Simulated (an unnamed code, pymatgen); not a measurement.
# The cell of ZrC by eight functionals, against the measured one

ZrC in the cubic space group Fm3̄m, with a = 4.700 Å, as measured (doi:10.1016/j.jssc.2012.04.047). The cell and the atoms were relaxed at zero pressure with eight functionals in the unnamed code.

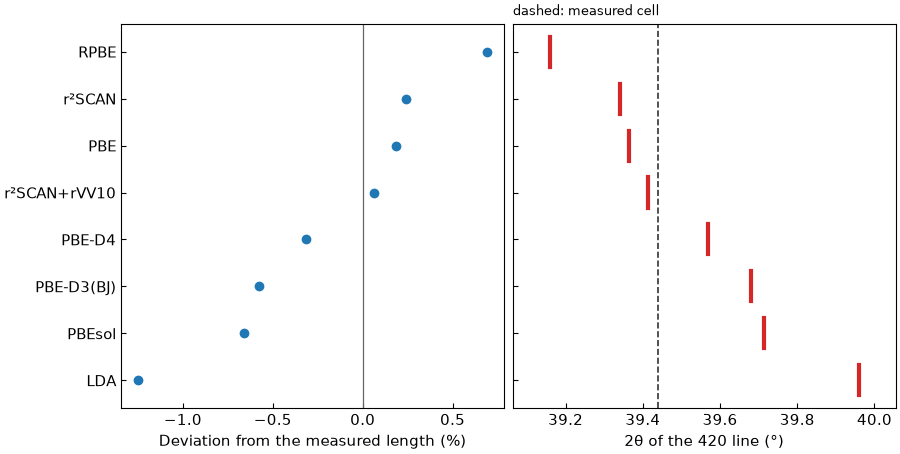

r²SCAN+rVV10 comes closest to the measured volume (+0.2 %); LDA gives the smallest cell (−3.7 %) and RPBE the largest (+2.1 %). LDA, PBEsol and PBE follow in their usual order: LDA binds most strongly, PBE least. The dispersion correction in PBE-D3(BJ) makes the cell's volume 2.3 % smaller than with PBE alone. In a powder pattern that matters: with Mo Kα₁ radiation (0.7093 Å) the (420) line stands at 39.44° for the measured cell and between 39.16° and 39.96° for the computed ones, a smaller cell giving the larger angle. The computed cells leave out thermal expansion and zero-point motion, which usually make a real cell slightly larger; it was measured at 298 K.

| functional | a (Å) | volume (%) |
| --- | --- | --- |
| measured | 4.700 |  |
| LDA | 4.642 | −3.7 |
| PBEsol | 4.669 | −2.0 |
| PBE-D3(BJ) | 4.673 | −1.7 |
| PBE-D4 | 4.686 | −0.9 |
| r²SCAN+rVV10 | 4.703 | +0.2 |
| PBE | 4.709 | +0.6 |
| r²SCAN | 4.712 | +0.7 |
| RPBE | 4.733 | +2.1 |

Measured cost of the runs behind these results (ZrC), on shared hosts:

| program | run | level | atoms | k-mesh | cutoff | hardware | wall time |
| --- | --- | --- | --- | --- | --- | --- | --- |
| pymatgen | X-ray powder pattern | – | – | – | – | 4 threads of Arm Neoverse V1 | 2.5 s |
| unnamed code | cell relaxation | PBE | 2 | 12×12×12 | 420 eV | 4 threads of Arm Neoverse V2 | 1.5 s |
| unnamed code | cell relaxation | LDA | 2 | 12×12×12 | 420 eV | 4 threads of Arm Neoverse V2 | 2.3 s |
| unnamed code | cell relaxation | PBEsol | 2 | 12×12×12 | 420 eV | 4 threads of Arm Neoverse V2 | 2.5 s |
| unnamed code | cell relaxation | PBE-D3(BJ) | 2 | 12×12×12 | 420 eV | 4 threads of Arm Neoverse V2 | 2.4 s |
| unnamed code | cell relaxation | PBE-D4 | 2 | 12×12×12 | 420 eV | 4 threads of Arm Neoverse V2 | 2 s |
| unnamed code | cell relaxation | RPBE | 2 | 12×12×12 | 420 eV | 4 threads of Arm Neoverse V2 | 2.4 s |
| unnamed code | cell relaxation | r2SCAN | 2 | 12×12×12 | 500 eV | 4 threads of Arm Neoverse V2 | 2.7 s |
| unnamed code | cell relaxation | r2SCAN+rVV10 | 2 | 12×12×12 | 500 eV | 4 threads of Arm Neoverse V2 | 3.7 s |
